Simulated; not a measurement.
# AlH₄ (doublet): B3LYP, wB97M-V, B2PLYP over a scan of the scale of all distances, 6-31G

How well do these functionals follow the top wave-function level for AlH₄ (doublet) over a scan of the scale of all distances?

Program: an electronic-structure code, Gaussian basis. Level of theory: 6-31G, all electrons in the functionals, frozen cores in the correlation of double hybrids and RPA. These are calculated values, not measurements.

Plan: B3LYP, wB97M-V, B2PLYP, at 0.872; 1.000; 1.110; 1.285; 1.496; 1.766; 1.983; 2.403.

20 further runs of the same task are left out: 5 for a known fault of the program, 10 that didn't finish, 5 set aside as unsound or not needed.

### 1 The geometry

The geometry derives from a PBE0/def2-TZVP stationary point (not a proven minimum). All distances are scaled together.

5 atoms, charge 0, spin multiplicity 2.

Atoms are counted from 1 here; the program's logs count them from 0.

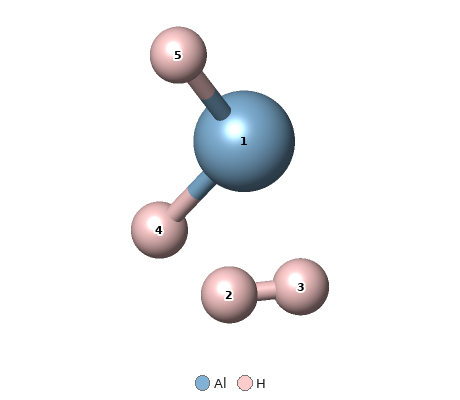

The geometry (aluminium light blue, hydrogen pink); atoms are numbered from 1 in the order of the file.

No dispersion term is added; wB97M-V holds VV10 nonlocal correlation. B3LYP takes the VWN-RPA correlation.

The geometry shown and the zero of energy belong to the point 1.000. The yardstick, FCI, and other wave-function levels (R restricted, U unrestricted, valence and pair active spaces) come from earlier runs.

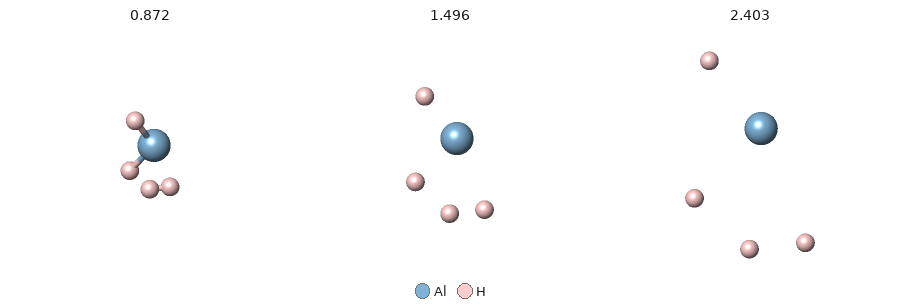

Three points of the scan; sticks are drawn by distance.

### 2 B3LYP, 0.872

File in.yaml:

```yaml
crystal:
  periodic: [false, false, false]
  atoms:
    - {symbol: Al, position_ang: [-0.052204, 0.000128, -0.115774]}
    - {symbol: H, position_ang: [0.391286, 0.001571, 1.731593]}
    - {symbol: H, position_ang: [-0.276481, -0.007766, 1.705971]}
    - {symbol: H, position_ang: [0.639439, 1.206246, -0.164631]}
    - {symbol: H, position_ang: [0.643198, -1.203473, -0.173781]}
basis:
  gaussian: {orbitals: 6-31G}
magnetization: {spin_polarized: true, initial_magnetization: 1}
hamiltonian: {xc: {name: B3LYP}}
```

The run is started by

```
> dft run in.yaml --threads 1 --pin off --events-out ev --progress --plain --max-ram 2393MiB
```

Standard output, cut to the lines that bear on the results:

```text
Functional definition: B3LYP
  name "B3LYP"
  cite "Stephens, Devlin, Chabalowski & Frisch, J. Phys. Chem. 98, 11623 (1994) doi:10.1021/j100096a001"
  cite "Becke, Phys. Rev. A 38, 3098 (1988) doi:10.1103/PhysRevA.38.3098"
  cite "Lee, Yang & Parr, Phys. Rev. B 37, 785 (1988) doi:10.1103/PhysRevB.37.785"
  cite "Vosko, Wilk & Nusair, Can. J. Phys. 58, 1200 (1980) doi:10.1139/p80-159"
[...]
266 factors; integrals over basis functions are off by at most 1.2e-3 eV
[...]
mean field -6658.13519790 eV, -244.6819554767 hartree, gradient 3.2e-5 eV, S^2 0.750479; 0 other end points of the search recorded, 0 dependent functions left out
reference -6658.13541705 eV, -244.6819635302 hartree; 9, 8 occupied and 12, 13 virtual orbitals, 266 factors
Total energy: -6658.13541705 eV, -244.6819635302 hartree
```

Wall time 0.63 s (1 thread of Arm Neoverse V2, shared host).

From the report: ⟨S²⟩ of the determinant 0.750 (pure doublet: 0.75).

### 3 B3LYP, 1.000

File in.yaml:

```yaml
crystal:
  periodic: [false, false, false]
  atoms:
    - {symbol: Al, position_ang: [-0.059867, 0.000147, -0.132768]}
    - {symbol: H, position_ang: [0.448722, 0.001802, 1.985772]}
    - {symbol: H, position_ang: [-0.317066, -0.008906, 1.956389]}
    - {symbol: H, position_ang: [0.733301, 1.383310, -0.188797]}
    - {symbol: H, position_ang: [0.737612, -1.380129, -0.199290]}
basis:
  gaussian: {orbitals: 6-31G}
magnetization: {spin_polarized: true, initial_magnetization: 1}
hamiltonian: {xc: {name: B3LYP}}
```

Launched as before.

Standard output, cut to the lines that bear on the results:

```text
Functional definition: B3LYP
  name "B3LYP"
  cite "Stephens, Devlin, Chabalowski & Frisch, J. Phys. Chem. 98, 11623 (1994) doi:10.1021/j100096a001"
  cite "Becke, Phys. Rev. A 38, 3098 (1988) doi:10.1103/PhysRevA.38.3098"
  cite "Lee, Yang & Parr, Phys. Rev. B 37, 785 (1988) doi:10.1103/PhysRevB.37.785"
  cite "Vosko, Wilk & Nusair, Can. J. Phys. 58, 1200 (1980) doi:10.1139/p80-159"
[...]
266 factors; integrals over basis functions are off by at most 1.1e-3 eV
[...]
mean field -6659.32137164 eV, -244.7255465576 hartree, gradient 2.9e-5 eV, S^2 0.750474; 0 other end points of the search recorded, 0 dependent functions left out
reference -6659.32159690 eV, -244.7255548360 hartree; 9, 8 occupied and 12, 13 virtual orbitals, 266 factors
Total energy: -6659.32159690 eV, -244.7255548360 hartree
```

Wall time 0.64 s (1 thread of Arm Neoverse V2, shared host).

From the report: ⟨S²⟩ of the determinant 0.750 (pure doublet: 0.75).

### 4 B3LYP, 1.110

File in.yaml:

```yaml
crystal:
  periodic: [false, false, false]
  atoms:
    - {symbol: Al, position_ang: [-0.066452, 0.000163, -0.147373]}
    - {symbol: H, position_ang: [0.498082, 0.002000, 2.204207]}
    - {symbol: H, position_ang: [-0.351943, -0.009886, 2.171591]}
    - {symbol: H, position_ang: [0.813964, 1.535474, -0.209565]}
    - {symbol: H, position_ang: [0.818750, -1.531944, -0.221212]}
basis:
  gaussian: {orbitals: 6-31G}
magnetization: {spin_polarized: true, initial_magnetization: 1}
hamiltonian: {xc: {name: B3LYP}}
```

Launched as before.

Standard output, cut to the lines that bear on the results:

```text
Functional definition: B3LYP
  name "B3LYP"
  cite "Stephens, Devlin, Chabalowski & Frisch, J. Phys. Chem. 98, 11623 (1994) doi:10.1021/j100096a001"
  cite "Becke, Phys. Rev. A 38, 3098 (1988) doi:10.1103/PhysRevA.38.3098"
  cite "Lee, Yang & Parr, Phys. Rev. B 37, 785 (1988) doi:10.1103/PhysRevB.37.785"
  cite "Vosko, Wilk & Nusair, Can. J. Phys. 58, 1200 (1980) doi:10.1139/p80-159"
[...]
266 factors; integrals over basis functions are off by at most 1.0e-3 eV
[...]
mean field -6659.03408058 eV, -244.7149888058 hartree, gradient 8.0e-5 eV, S^2 0.751307; 0 other end points of the search recorded, 0 dependent functions left out
reference -6659.03430765 eV, -244.7149971506 hartree; 9, 8 occupied and 12, 13 virtual orbitals, 266 factors
Total energy: -6659.03430765 eV, -244.7149971506 hartree
```

Run time: 0.66 s. Hardware: 1 thread of Arm Neoverse V2, shared host.

From the report: ⟨S²⟩ of the determinant 0.751 (pure doublet: 0.75).

From 1.000: +6.6 kcal/mol.

### 5 B3LYP, 1.285

File in.yaml:

```yaml
crystal:
  periodic: [false, false, false]
  atoms:
    - {symbol: Al, position_ang: [-0.076929, 0.000188, -0.170607]}
    - {symbol: H, position_ang: [0.576608, 0.002315, 2.551717]}
    - {symbol: H, position_ang: [-0.407429, -0.011445, 2.513960]}
    - {symbol: H, position_ang: [0.942292, 1.777553, -0.242604]}
    - {symbol: H, position_ang: [0.947832, -1.773466, -0.256088]}
basis:
  gaussian: {orbitals: 6-31G}
magnetization: {spin_polarized: true, initial_magnetization: 1}
hamiltonian: {xc: {name: B3LYP}}
```

The command is unchanged.

Standard output, cut to the lines that bear on the results:

```text
Functional definition: B3LYP
  name "B3LYP"
  cite "Stephens, Devlin, Chabalowski & Frisch, J. Phys. Chem. 98, 11623 (1994) doi:10.1021/j100096a001"
  cite "Becke, Phys. Rev. A 38, 3098 (1988) doi:10.1103/PhysRevA.38.3098"
  cite "Lee, Yang & Parr, Phys. Rev. B 37, 785 (1988) doi:10.1103/PhysRevB.37.785"
  cite "Vosko, Wilk & Nusair, Can. J. Phys. 58, 1200 (1980) doi:10.1139/p80-159"
[...]
266 factors; integrals over basis functions are off by at most 9.2e-4 eV
[...]
mean field -6657.62034142 eV, -244.6630348502 hartree, gradient 4.6e-5 eV, S^2 0.760375; 0 other end points of the search recorded, 0 dependent functions left out
reference -6657.62057290 eV, -244.6630433568 hartree; 9, 8 occupied and 12, 13 virtual orbitals, 266 factors
Total energy: -6657.62057290 eV, -244.6630433568 hartree
```

Wall time 0.72 s (1 thread of Arm Neoverse V2, shared host).

From the report: ⟨S²⟩ of the determinant 0.760 (pure doublet: 0.75).

From 1.000: +39.2 kcal/mol.

### 6 B3LYP, 1.496

File in.yaml:

```yaml
crystal:
  periodic: [false, false, false]
  atoms:
    - {symbol: Al, position_ang: [-0.089561, 0.000219, -0.198621]}
    - {symbol: H, position_ang: [0.671289, 0.002695, 2.970715]}
    - {symbol: H, position_ang: [-0.474330, -0.013324, 2.926758]}
    - {symbol: H, position_ang: [1.097019, 2.069431, -0.282441]}
    - {symbol: H, position_ang: [1.103468, -2.064674, -0.298138]}
basis:
  gaussian: {orbitals: 6-31G}
magnetization: {spin_polarized: true, initial_magnetization: 1}
hamiltonian: {xc: {name: B3LYP}}
```

Same command.

Standard output, cut to the lines that bear on the results:

```text
Functional definition: B3LYP
  name "B3LYP"
  cite "Stephens, Devlin, Chabalowski & Frisch, J. Phys. Chem. 98, 11623 (1994) doi:10.1021/j100096a001"
  cite "Becke, Phys. Rev. A 38, 3098 (1988) doi:10.1103/PhysRevA.38.3098"
  cite "Lee, Yang & Parr, Phys. Rev. B 37, 785 (1988) doi:10.1103/PhysRevB.37.785"
  cite "Vosko, Wilk & Nusair, Can. J. Phys. 58, 1200 (1980) doi:10.1139/p80-159"
[...]
266 factors; integrals over basis functions are off by at most 8.6e-4 eV
[...]
mean field -6655.65557163 eV, -244.5908308919 hartree, gradient 1.9e-5 eV, S^2 0.797959; 2 other end points of the search recorded, 0 dependent functions left out
reference -6655.65581324 eV, -244.5908397711 hartree; 9, 8 occupied and 12, 13 virtual orbitals, 266 factors
Total energy: -6655.65581324 eV, -244.5908397711 hartree
```

Run time: 0.93 s. Hardware: 1 thread of Arm Neoverse V2, shared host.

From the report: ⟨S²⟩ of the determinant 0.798 (pure doublet: 0.75).

From 1.000: +84.5 kcal/mol.

### 7 B3LYP, 1.766

File in.yaml:

```yaml
crystal:
  periodic: [false, false, false]
  atoms:
    - {symbol: Al, position_ang: [-0.105725, 0.000259, -0.234469]}
    - {symbol: H, position_ang: [0.792444, 0.003182, 3.506873]}
    - {symbol: H, position_ang: [-0.559938, -0.015729, 3.454982]}
    - {symbol: H, position_ang: [1.295010, 2.442925, -0.333416]}
    - {symbol: H, position_ang: [1.302623, -2.437309, -0.351947]}
basis:
  gaussian: {orbitals: 6-31G}
magnetization: {spin_polarized: true, initial_magnetization: 1}
hamiltonian: {xc: {name: B3LYP}}
```

Launched as before.

Standard output, cut to the lines that bear on the results:

```text
Functional definition: B3LYP
  name "B3LYP"
  cite "Stephens, Devlin, Chabalowski & Frisch, J. Phys. Chem. 98, 11623 (1994) doi:10.1021/j100096a001"
  cite "Becke, Phys. Rev. A 38, 3098 (1988) doi:10.1103/PhysRevA.38.3098"
  cite "Lee, Yang & Parr, Phys. Rev. B 37, 785 (1988) doi:10.1103/PhysRevB.37.785"
  cite "Vosko, Wilk & Nusair, Can. J. Phys. 58, 1200 (1980) doi:10.1139/p80-159"
[...]
266 factors; integrals over basis functions are off by at most 7.2e-4 eV
[...]
mean field -6653.55583210 eV, -244.5136668875 hartree, gradient 5.2e-5 eV, S^2 0.899455; 4 other end points of the search recorded, 0 dependent functions left out
reference -6653.55609080 eV, -244.5136763947 hartree; 9, 8 occupied and 12, 13 virtual orbitals, 266 factors
Total energy: -6653.55609080 eV, -244.5136763947 hartree
```

Run time: 0.78 s. Hardware: 1 thread of Arm Neoverse V2, shared host.

From the report: ⟨S²⟩ of the determinant 0.899 (pure doublet: 0.75).

From 1.000: +133.0 kcal/mol.

### 8 B3LYP, 1.983

File in.yaml:

```yaml
crystal:
  periodic: [false, false, false]
  atoms:
    - {symbol: Al, position_ang: [-0.118716, 0.000291, -0.263279]}
    - {symbol: H, position_ang: [0.889816, 0.003573, 3.937785]}
    - {symbol: H, position_ang: [-0.628741, -0.017661, 3.879519]}
    - {symbol: H, position_ang: [1.454137, 2.743103, -0.374385]}
    - {symbol: H, position_ang: [1.462685, -2.736797, -0.395193]}
basis:
  gaussian: {orbitals: 6-31G}
magnetization: {spin_polarized: true, initial_magnetization: 1}
hamiltonian: {xc: {name: B3LYP}}
```

Launched as before.

Standard output, cut to the lines that bear on the results:

```text
Functional definition: B3LYP
  name "B3LYP"
  cite "Stephens, Devlin, Chabalowski & Frisch, J. Phys. Chem. 98, 11623 (1994) doi:10.1021/j100096a001"
  cite "Becke, Phys. Rev. A 38, 3098 (1988) doi:10.1103/PhysRevA.38.3098"
  cite "Lee, Yang & Parr, Phys. Rev. B 37, 785 (1988) doi:10.1103/PhysRevB.37.785"
  cite "Vosko, Wilk & Nusair, Can. J. Phys. 58, 1200 (1980) doi:10.1139/p80-159"
[...]
268 factors; integrals over basis functions are off by at most 4.9e-4 eV
[...]
mean field -6652.22859754 eV, -244.4648919170 hartree, gradient 1.2e-5 eV, S^2 1.106439; 7 other end points of the search recorded, 0 dependent functions left out
reference -6652.22886610 eV, -244.4649017864 hartree; 9, 8 occupied and 12, 13 virtual orbitals, 268 factors
Total energy: -6652.22886610 eV, -244.4649017864 hartree
```

Run time: 3 s. Hardware: 1 thread of Arm Neoverse V2, shared host.

From the report: ⟨S²⟩ of the determinant 1.106 (pure doublet: 0.75).

From 1.000: +163.6 kcal/mol.

### 9 B3LYP, 2.403

File in.yaml:

```yaml
crystal:
  periodic: [false, false, false]
  atoms:
    - {symbol: Al, position_ang: [-0.143860, 0.000352, -0.319042]}
    - {symbol: H, position_ang: [1.078280, 0.004329, 4.771809]}
    - {symbol: H, position_ang: [-0.761909, -0.021402, 4.701202]}
    - {symbol: H, position_ang: [1.762123, 3.324093, -0.453680]}
    - {symbol: H, position_ang: [1.772482, -3.316451, -0.478895]}
basis:
  gaussian: {orbitals: 6-31G}
magnetization: {spin_polarized: true, initial_magnetization: 1}
hamiltonian: {xc: {name: B3LYP}}
```

Launched as before.

Standard output, cut to the lines that bear on the results:

```text
Functional definition: B3LYP
  name "B3LYP"
  cite "Stephens, Devlin, Chabalowski & Frisch, J. Phys. Chem. 98, 11623 (1994) doi:10.1021/j100096a001"
  cite "Becke, Phys. Rev. A 38, 3098 (1988) doi:10.1103/PhysRevA.38.3098"
  cite "Lee, Yang & Parr, Phys. Rev. B 37, 785 (1988) doi:10.1103/PhysRevB.37.785"
  cite "Vosko, Wilk & Nusair, Can. J. Phys. 58, 1200 (1980) doi:10.1139/p80-159"
[...]
269 factors; integrals over basis functions are off by at most 2.9e-4 eV
[...]
mean field -6650.65888262 eV, -244.4072059579 hartree, gradient 4.9e-6 eV, S^2 1.928187; 10 other end points of the search recorded, 0 dependent functions left out
reference -6650.65920682 eV, -244.4072178719 hartree; 9, 8 occupied and 12, 13 virtual orbitals, 269 factors
Total energy: -6650.65920682 eV, -244.4072178719 hartree
```

Run time: 3.2 s. Hardware: 1 thread of Arm Neoverse V2, shared host.

From the report: ⟨S²⟩ of the determinant 1.928 (pure doublet: 0.75). The determinant is far from a pure spin state, so its energy mixes those of several spin states (harmless only where they are near-degenerate, as at dissociation).

From 1.000: +199.8 kcal/mol.

### 10 wB97M-V, 0.872

File in.yaml:

```yaml
crystal:
  periodic: [false, false, false]
  atoms:
    - {symbol: Al, position_ang: [-0.052204, 0.000128, -0.115774]}
    - {symbol: H, position_ang: [0.391286, 0.001571, 1.731593]}
    - {symbol: H, position_ang: [-0.276481, -0.007766, 1.705971]}
    - {symbol: H, position_ang: [0.639439, 1.206246, -0.164631]}
    - {symbol: H, position_ang: [0.643198, -1.203473, -0.173781]}
basis:
  gaussian: {orbitals: 6-31G}
magnetization: {spin_polarized: true, initial_magnetization: 1}
hamiltonian: {xc: {name: wB97M-V}}
output: {forces: true, orbitals: {seedname: orbitals}}
```

The command is unchanged.

Standard output:

```text
Functional definition: wB97M-V
  name "wB97M-V"
  cite "Mardirossian & Head-Gordon, J. Chem. Phys. 144, 214110 (2016) doi:10.1063/1.4952647"
  cite "Becke, J. Chem. Phys. 107, 8554 (1997) doi:10.1063/1.475007"
  cite "Vydrov & Van Voorhis, J. Chem. Phys. 133, 244103 (2010) doi:10.1063/1.3521275"
  # Of w^i u^j: cxij and so on, Table III.
  parameter omega = 0.3/bohr
  parameter cx = 0.15
  parameter cx01 = 1.007
  parameter cx10 = 0.259
  parameter css00 = 0.443
  parameter css04 = -1.437
  parameter css10 = -4.535
  parameter css20 = -3.390
  parameter css43 = 4.278
  parameter cos00 = 1.000
  parameter cos10 = 1.358
  parameter cos20 = 2.924
  parameter cos21 = -8.812
  parameter cos60 = -1.390
  parameter cos61 = 9.142
  parameter b = 6.0
  parameter c = 0.01
  gx(w, u) = 1 - cx + cx01*u + cx10*w
  gss(w, u) = css00 + css04*u^4 + css10*w + css20*w^2 + css43*w^4*u^3
  gos(w, u) = cos00 + cos10*w + (cos20 + cos21*u)*w^2 + (cos60 + cos61*u)*w^6
  exchange = spin_sum(e_x_unif_sr(omega)*gx(b97_w, b97_u_x)) + cx*exact_x_sr(omega) + exact_x_lr(omega)
  correlation = spin_sum(e_c_pw_mod_same_spin*gss(b97_w, b97_u_same))
      + integral(e_c_pw_mod_opposite_spin*gos(b97_w_opposite, b97_u_opposite)) + vv10(b, c)
266 factors; integrals over basis functions are off by at most 1.2e-3 eV
121 factors; integrals over basis functions are off by at most 5.9e-6 eV
mean field evaluation 1: about -6655.8366 eV, gradient 5.5e0 eV
mean field evaluation 2: about -6656.1363 eV, gradient 1.1e0 eV
mean field evaluation 4: about -6656.1963 eV, gradient 4.3e-1 eV
mean field evaluation 8: about -6656.2008 eV, gradient 7.3e-3 eV
mean field evaluation 16: about -6656.2008 eV, gradient 1.8e-5 eV
mean field -6656.20080442 eV, -244.6108678273 hartree, gradient 1.8e-5 eV, S^2 0.750344; 0 other end points of the search recorded, 0 dependent functions left out
the calculation of the forces begins
reference -6656.20084797 eV, -244.6108694281 hartree; 9, 8 occupied and 12, 13 virtual orbitals, 266 factors
Total energy: -6656.20084797 eV, -244.6108694281 hartree
Atom 0 at    -0.052204     0.000128    -0.115774 Å, force    -3.917647    -0.005003    -0.882931 eV/Å
Atom 1 at     0.391286     0.001571     1.731593 Å, force     4.108702     0.053166     0.819546 eV/Å
Atom 2 at    -0.276481    -0.007766     1.705971 Å, force    -4.125645    -0.058190     0.591902 eV/Å
Atom 3 at     0.639439     1.206246    -0.164631 Å, force     1.961595     3.694662    -0.251979 eV/Å
Atom 4 at     0.643198    -1.203473    -0.173781 Å, force     1.972994    -3.684635    -0.276538 eV/Å
Dipole moment:    -0.040458    -0.000740     0.255682 e Å
```

Run time: 3.9 s. Hardware: 1 thread of Arm Neoverse V2, shared host.

From the report: ⟨S²⟩ of the determinant 0.750 (pure doublet: 0.75).

### 11 wB97M-V, 1.000

File in.yaml:

```yaml
crystal:
  periodic: [false, false, false]
  atoms:
    - {symbol: Al, position_ang: [-0.059867, 0.000147, -0.132768]}
    - {symbol: H, position_ang: [0.448722, 0.001802, 1.985772]}
    - {symbol: H, position_ang: [-0.317066, -0.008906, 1.956389]}
    - {symbol: H, position_ang: [0.733301, 1.383310, -0.188797]}
    - {symbol: H, position_ang: [0.737612, -1.380129, -0.199290]}
basis:
  gaussian: {orbitals: 6-31G}
magnetization: {spin_polarized: true, initial_magnetization: 1}
hamiltonian: {xc: {name: wB97M-V}}
output: {forces: true, orbitals: {seedname: orbitals}}
```

The command is unchanged.

Standard output:

```text
Functional definition: wB97M-V
  name "wB97M-V"
  cite "Mardirossian & Head-Gordon, J. Chem. Phys. 144, 214110 (2016) doi:10.1063/1.4952647"
  cite "Becke, J. Chem. Phys. 107, 8554 (1997) doi:10.1063/1.475007"
  cite "Vydrov & Van Voorhis, J. Chem. Phys. 133, 244103 (2010) doi:10.1063/1.3521275"
  # Of w^i u^j: cxij and so on, Table III.
  parameter omega = 0.3/bohr
  parameter cx = 0.15
  parameter cx01 = 1.007
  parameter cx10 = 0.259
  parameter css00 = 0.443
  parameter css04 = -1.437
  parameter css10 = -4.535
  parameter css20 = -3.390
  parameter css43 = 4.278
  parameter cos00 = 1.000
  parameter cos10 = 1.358
  parameter cos20 = 2.924
  parameter cos21 = -8.812
  parameter cos60 = -1.390
  parameter cos61 = 9.142
  parameter b = 6.0
  parameter c = 0.01
  gx(w, u) = 1 - cx + cx01*u + cx10*w
  gss(w, u) = css00 + css04*u^4 + css10*w + css20*w^2 + css43*w^4*u^3
  gos(w, u) = cos00 + cos10*w + (cos20 + cos21*u)*w^2 + (cos60 + cos61*u)*w^6
  exchange = spin_sum(e_x_unif_sr(omega)*gx(b97_w, b97_u_x)) + cx*exact_x_sr(omega) + exact_x_lr(omega)
  correlation = spin_sum(e_c_pw_mod_same_spin*gss(b97_w, b97_u_same))
      + integral(e_c_pw_mod_opposite_spin*gos(b97_w_opposite, b97_u_opposite)) + vv10(b, c)
266 factors; integrals over basis functions are off by at most 1.1e-3 eV
121 factors; integrals over basis functions are off by at most 6.9e-6 eV
mean field evaluation 1: about -6656.9702 eV, gradient 5.2e0 eV
mean field evaluation 2: about -6657.2955 eV, gradient 1.3e0 eV
mean field evaluation 4: about -6657.3553 eV, gradient 5.3e-1 eV
mean field evaluation 8: about -6657.3643 eV, gradient 1.0e-2 eV
mean field evaluation 16: about -6657.3643 eV, gradient 4.7e-5 eV
mean field -6657.36426702 eV, -244.6536242895 hartree, gradient 4.7e-5 eV, S^2 0.750331; 0 other end points of the search recorded, 0 dependent functions left out
the calculation of the forces begins
reference -6657.36431048 eV, -244.6536258865 hartree; 9, 8 occupied and 12, 13 virtual orbitals, 266 factors
Total energy: -6657.36431048 eV, -244.6536258865 hartree
Atom 0 at    -0.059867     0.000147    -0.132768 Å, force    -0.251853     0.000462    -0.405859 eV/Å
Atom 1 at     0.448722     0.001802     1.985772 Å, force    -0.263643    -0.005607     0.213517 eV/Å
Atom 2 at    -0.317066    -0.008906     1.956389 Å, force     0.317636     0.004393     0.160213 eV/Å
Atom 3 at     0.733301     1.383310    -0.188797 Å, force     0.098569     0.149673     0.016018 eV/Å
Atom 4 at     0.737612    -1.380129    -0.199290 Å, force     0.099293    -0.148920     0.016112 eV/Å
Dipole moment:    -0.092649    -0.000651     0.217513 e Å
```

Run time: 4.3 s. Hardware: 1 thread of Arm Neoverse V2, shared host.

From the report: ⟨S²⟩ of the determinant 0.750 (pure doublet: 0.75).

(Continued in part 2 of 3.)
